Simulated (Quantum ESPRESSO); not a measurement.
# Energy of FePt against its magnetic moment

Tetraferroplatinum (FePt) in the tetragonal space group P4/mmm; a = 2.724 Å and c = 3.720 Å. The total spin moment was held at a series of values (the cell holds 2 atoms), computed with PBE in Quantum ESPRESSO (a plane-wave cutoff of 544 eV and 10 × 10 × 10 k-points). The second plot shows the slope dE/dM, which is the magnetic field needed to hold each moment. Energies count from the state without a moment.

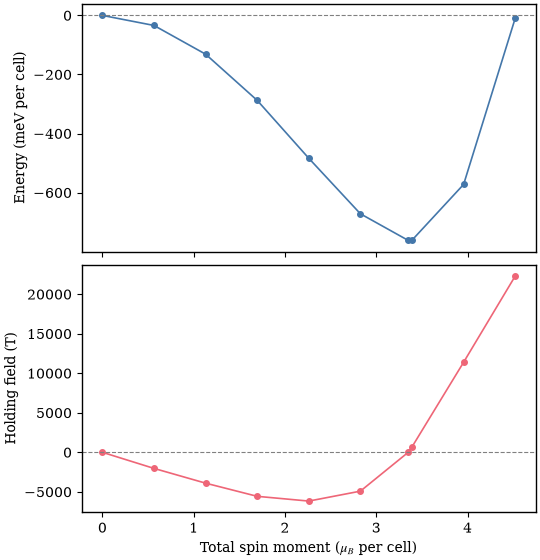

The energy falls as soon as a moment forms, so the state without spin is unstable, as by Stoner's criterion. A run with a free moment settles at 3.35 μB per cell, where the slope vanishes. The lowest point of the curve is 762 meV below the state without spin. Holding 4.52 μB would take about 22000 T, far more than any laboratory magnet gives. The real crystal is a ferromagnet.

Measured cost of this study's runs, whether or not they are used above (Quantum ESPRESSO, whole script, PBE, spin-polarised, FePt, 2 atoms, k-mesh 10×10×10, cutoff 544.2 eV): 10 runs, 47 to 71 s each, on 2 MPI ranks of Arm Neoverse V1, shared host.

[This study's Quantum ESPRESSO runs used version 7.5.]
